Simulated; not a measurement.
# G0W0 on several functionals: WO3 (P6/mmm), part 2 of 2

One-shot GW is not self-consistent; how far does the start matter for WO3 (P6/mmm)?

G0W0 on several functionals, plane waves, PAW. Known limits of the many-body steps: not at the basis limit; no spin-orbit coupling; coarse k mesh.

So far. Step 2 (G0W0 on LDA): The gap on the mesh goes from 0.49 eV to 1.27 eV, a correction of +0.79 eV. Between the two edge states, bare exchange in place of the xc potential would open the gap by 9.71 eV, and correlation takes back 8.92 eV.

In doubt: masses and optical values from hybrid runs of this build are listed as unsure (steps 3, 4), which bears on the screening that GW takes from such a start.

## (3) G0W0 on HSE06

One-shot GW remembers its start. Another functional's orbitals and levels show by how much.

This step: G0W0 on HSE06, plane waves, PAW.

File input.yaml:

```yaml
crystal:
  lattice:
    - [7.298, 0.0, 0.0]
    - [-3.649, 6.3202533968, 0.0]
    - [0.0, 0.0, 3.899]
  atoms:
    - { symbol: W, position: [0.5, 0.0, 0.0] }
    - { symbol: W, position: [0.5, 0.5, 0.0] }
    - { symbol: W, position: [0.0, 0.5, 0.0] }
    - { symbol: O, position: [0.5, 0.0, 0.5] }
    - { symbol: O, position: [0.5, 0.5, 0.5] }
    - { symbol: O, position: [0.0, 0.5, 0.5] }
    - { symbol: O, position: [0.212, 0.424, 0.0] }
    - { symbol: O, position: [0.788, 0.212, 0.0] }
    - { symbol: O, position: [0.576, 0.788, 0.0] }
    - { symbol: O, position: [0.788, 0.576, 0.0] }
    - { symbol: O, position: [0.212, 0.788, 0.0] }
    - { symbol: O, position: [0.424, 0.212, 0.0] }
kpoints:
  mp_grid: { grid: [3, 3, 4] }
hamiltonian:
  xc: hse06
scf:
  occupations: { method: fixed }
gw:
  n_empty_bands: 986
  ecut_chi: 180.0
  qp_bands: [v4, c4]
  qp_kpoints: band_edges
  screening: { model: contour_deformation }
```

The run is started by

```sh
dft run input.yaml --threads 3 --pin off --max-ram 92160MiB --backend cuda --events-out ev --progress --plain --runs-dir out --devices 1 --max-vram 13GiB
```

Numbers of over 12 decimals in the logs are rounded to 6 here.

The program printed:

```text
GPUs: using 1 of 1 available (devices: 1).
[...]
davidson cushion auto → on  (no smearing: the cushion is to keep the highest requested band from converging to the state above it; pin scf.eigensolver.cushion to override)
[...]
GPU FFT provider: cuFFT
GPU libraries: cuBLAS 13.8.2, cuFFT 12.4.0, cuSOLVER 12.3.4
Crystal: 12 atoms, lattice volume = 179.842 Å³
Basis set: ecut = 420 eV, 3493 PW (Γ)
Bands: 60, of which v1, the nominal top of the filled ones, is band 48 counted from 1 (47 counted from 0)
Symmetry: 24 space group operations
[...]
k-points: 9 of 36
[...]
GPU buffer pool allocated for 67500 grid points (all kernels)
[...]
SCF iter   1: F=—  HF=-36264.471602 eV  |F-HF|=—  |Δ(HF+E_count)|=         —  Δρ=5.55e-3  dr2=6.64e-2  ethr=1.77e-3  ⟨swp⟩=6.7  Hψ=2401  notcnv=0
[...]
SCF iter   6: F=-36264.463291 eV  HF=-36264.463290 eV  |F-HF|=6.49e-7  |Δ(HF+E_count)|=   2.49e-5  Δρ=3.87e-5  dr2=1.19e-6  ethr=6.98e-8  ⟨swp⟩=3.0  Hψ=1329  notcnv=0
SCF 1 stopped early in 6 iterations: F = -36264.463291 eV  dr2 = 1.19e-6
[...]
GPU FFT provider: cuFFT
GPU libraries: cuBLAS 13.8.2, cuFFT 12.4.0, cuSOLVER 12.3.4
[...]
GPU buffer pool allocated for 67500 grid points (all kernels)
[...]
Free energy (F): -36263.792489 eV
Frozen-core exchange: fock
[...]
Internal energy: -36263.792489 eV  (E = F + TS)
E sigma→0 (E₀):  -36263.792489 eV
Fermi energy:    3.929306 eV
[...]
--- Band table (eV; the first three rows and the last of 9) ---
  k-point 0: bands = [... 44 lower, 2.8203, 2.9718, 3.0142, 3.0142, 5.5833, 5.7104, 5.7104, 7.5110, ... 2 higher]
  k-point 1: bands = [... 44 lower, 2.5325, 3.2457, 3.3102, 3.3102, 7.5290, 7.5290, 7.5310, 7.6117, ... 2 higher]
  k-point 2: bands = [... 44 lower, 2.5411, 3.8483, 3.9293, 3.9293, 7.5440, 7.5440, 9.0466, 9.1031, ... 2 higher]
  k-point 8: bands = [... 44 lower, 3.0496, 3.6053, 3.7000, 3.7000, 7.6491, 9.3286, 9.3286, 9.3423, ... 2 higher]
  guard bands above this table: 6 of the run's 60 bands. The solve was not asked for them (output.publish_guard_bands: true or output.eigenvalues: true publishes all)
[...]
0    45      2.8203   -26.4047     3.8868   -22.7395  0.7373     3.0409     3.0418  root
     0    46      2.9718   -25.6455     4.1730   -21.7419  0.7160     3.2395     3.2411  root
     0    47      3.0142   -25.7745     4.1572   -21.8874  0.7182     3.2828     3.2843  root
     0    48      3.0142   -25.7745     4.1572   -21.8874  0.7182     3.2828     3.2843  root
     0    49      5.5833   -15.0334    -4.2416   -19.4665  0.7916     5.7753     5.7748  root
     0    50      5.7104   -15.1347    -4.3181   -19.6464  0.7903     5.9045     5.9040  root
     0    51      5.7104   -15.1347    -4.3181   -19.6464  0.7903     5.9045     5.9040  root
     0    52      7.5110   -16.9149    -4.2125   -21.4629  0.7709     7.8482     7.8465  root
[...]
8    49      7.6491   -16.0236    -4.3530   -20.6445  0.7710     7.9181     7.9169  root
     8    50      9.3286   -16.6324    -4.8731   -21.7426  0.7341     9.5671     9.5657  root
     8    51      9.3286   -16.6324    -4.8731   -21.7426  0.7341     9.5671     9.5657  root
     8    52      9.3423   -16.6465    -5.0004   -21.8949  0.7386     9.5918     9.5903  root
```

Wall time 2.6 min (1 × NVIDIA H100 80GB HBM3 (shared by 6 runs) with 3 threads of AMD EPYC 7R13 (Zen 3), shared host); peak memory 3.7 GiB.

Numbers from this step:

```yaml
bands_summed: 1034
rpa_eps_infinity_on_this_mesh_eigenvalues: 5.188, 5.188, 6.901
plane_waves_in_the_screening_matrix: 975
q_points_in_the_mesh: 36
g0w0_gap_on_the_mesh: 1.513 eV
k_of_the_valence_top: 0, 0, -0.5
k_of_the_conduction_bottom: 0, 0, 0
starting_gap_on_the_mesh: 1.654 eV
z_at_the_valence_top: 0.7217
z_at_the_conduction_bottom: 0.7916
least_direct_g0w0_gap_on_the_computed_points: 2.490 eV
```

Against the run with 3×3×4 mesh, 986 empty bands, screening to 180 eV on LDA, the gap moves by +0.24 eV, while the start moved by +1.17 eV.

## (4) G0W0 on PBE0

This step: G0W0 on PBE0, plane waves, PAW.

Changes to input.yaml since step 3:

```diff
@@ -21,3 +21,3 @@
 hamiltonian:
-  xc: hse06
+  xc: pbe0
 scf:
```

The program printed:

```text
GPUs: using 1 of 1 available (devices: 1).
[...]
GPU FFT provider: cuFFT
GPU libraries: cuBLAS 13.8.2, cuFFT 12.4.0, cuSOLVER 12.3.4
Crystal: 12 atoms, lattice volume = 179.842 Å³
Basis set: ecut = 420 eV, 3493 PW (Γ)
Bands: 60, of which v1, the nominal top of the filled ones, is band 48 counted from 1 (47 counted from 0)
Symmetry: 24 space group operations
[...]
k-points: 9 of 36
[...]
0    51      6.0426   -15.1015    -4.2177   -19.2657  0.8059     5.9892     5.9891  root
     0    52      7.8755   -16.8837    -4.0988   -21.0580  0.7881     7.9511     7.9510  root
[...]
8    49      8.0138   -15.9936    -4.2318   -20.2372  0.7884     8.0255     8.0255  root
     8    50      9.7225   -16.6106    -4.7075   -21.3108  0.7571     9.7152     9.7152  root
     8    51      9.7225   -16.6106    -4.7075   -21.3108  0.7571     9.7152     9.7152  root
     8    52      9.7361   -16.6298    -4.8301   -21.4652  0.7608     9.7414     9.7414  root
[key lines of the parts left out:]
Free energy (F): -36257.131194 eV
Fermi energy:    3.534009 eV
```

The job ended after 2.5 min (1 × NVIDIA H100 80GB HBM3 (shared by 6 runs) with 3 threads; peak memory 3.7 GiB).

Numbers from this step:

| Quantity | Value |
| --- | --- |
| bands summed | 1034 |
| RPA ε∞ on this mesh (eigenvalues) | 4.643, 4.643, 5.843 |
| plane waves in the screening matrix | 975 |
| G0W0 gap on the mesh | 1.743 eV |
| k of the valence top | 0, 0, -0.5 |
| k of the conduction bottom | 0, 0, 0 |
| starting gap on the mesh | 2.377 eV |
| least direct G0W0 gap on the computed points | 2.733 eV |

Against the run with 3×3×4 mesh, 986 empty bands, screening to 180 eV on HSE06, the gap moves by +0.23 eV, while the start moved by +0.72 eV.

## (5) Side by side

All on the 3×3×4 mesh with 986 empty bands and screening to 180 eV. Times are wall times on 1 × NVIDIA H100 80GB HBM3 (shared by 6 runs) with 3 threads of AMD EPYC 7R13 (Zen 3), shared host, good to a factor of about two.

```tsv
start	starting gap (eV)	shift (eV)	G0W0 gap (eV)	RPA ε∞ (harmonic mean)	Z (valence, conduction)	time
LDA	0.49	+0.79	1.27	10.11	0.67, 0.75	72 s
HSE06	1.65	−0.14	1.51	5.66	0.72, 0.79	2.6 min
PBE0	2.38	−0.63	1.74	4.98	0.74, 0.81	2.5 min
```

How the two edges are built up, in eV (the quasiparticle level is the starting level plus Σx plus Σc less Vxc):

```tsv
run	edge	start	Σx	Σc	Vxc	Z	QP
LDA	valence top	4.63	-26.18	4.58	-21.45	0.67	4.49
LDA	conduction bottom	5.12	-15.49	-4.34	-20.47	0.75	5.76
HSE06	valence top	3.93	-26.32	4.23	-22.42	0.72	4.26
HSE06	conduction bottom	5.58	-15.03	-4.24	-19.47	0.79	5.77
PBE0	valence top	3.53	-26.33	4.08	-22.83	0.74	4.12
PBE0	conduction bottom	5.91	-15.00	-4.14	-19.09	0.81	5.86
```

For a hybrid start, Vxc holds its share of exact exchange.

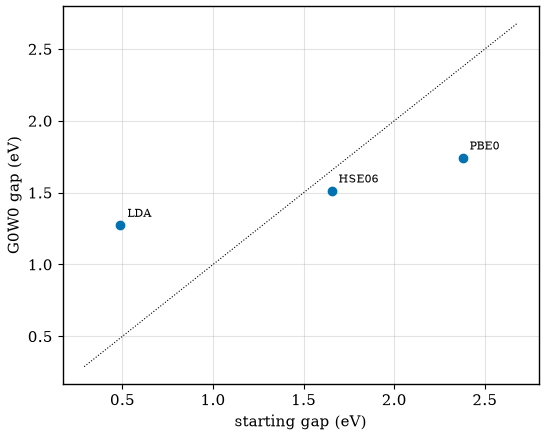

G0W0 gap against starting gap; on the dotted line the correction would vanish.

## (6) Results

```yaml
g0w0_lda: 1.27 eV (start 0.49 eV)
g0w0_hse06: 1.51 eV (start 1.65 eV)
g0w0_pbe0: 1.74 eV (start 2.38 eV)
known_limits: not at the basis limit; no spin-orbit coupling; coarse k mesh
```

**Reading.** The starting gaps span 1.89 eV and the G0W0 gaps 0.47 eV. Between LDA and PBE0, 0.47 eV of the 1.89 eV survives, 25 %. On HSE06 and PBE0 the correction is negative: that start lies above its own G0W0 value. The smallest correction, −0.14 eV, is on HSE06, the start nearest to reproducing itself. Bands and cutoff are finite, so the gap is not at the basis limit. The miss can reach some tenths of an eV and take either sign; the mesh is an error of its own. The 3×3×4 mesh is coarse for this cell (its supercell is 16 Å along the shortest edge). The RPA ε∞ on it, from the LDA start, is 8.56 and 15.86; such meshes misread the long-range screening, most where the gap is narrow. The program warns that the mesh is coarse for exact exchange, which bears on the hybrid start's gap. The many-body steps are scalar-relativistic: spin-orbit coupling is not in them.

[Paths, hosts, dates, memory and timing lines, banners, echoed tables and standing remarks are left out of the program output.]

[Logs are printed without paths, hosts, clocks, repeated set-up lines and the standing remarks that a program may print on its own settings, such as how far it seeks lower states.]

[Runs of the session that timed out or met a known fault of the program may be left out.]

[Cells called generated may have been cut or substituted from an entry of the Crystallography Open Database or the Materials Project.]

[Hosts, paths, dates, database ids (printed as entryN), source tags and the programs' standing remarks are cut or masked in the printed files.]
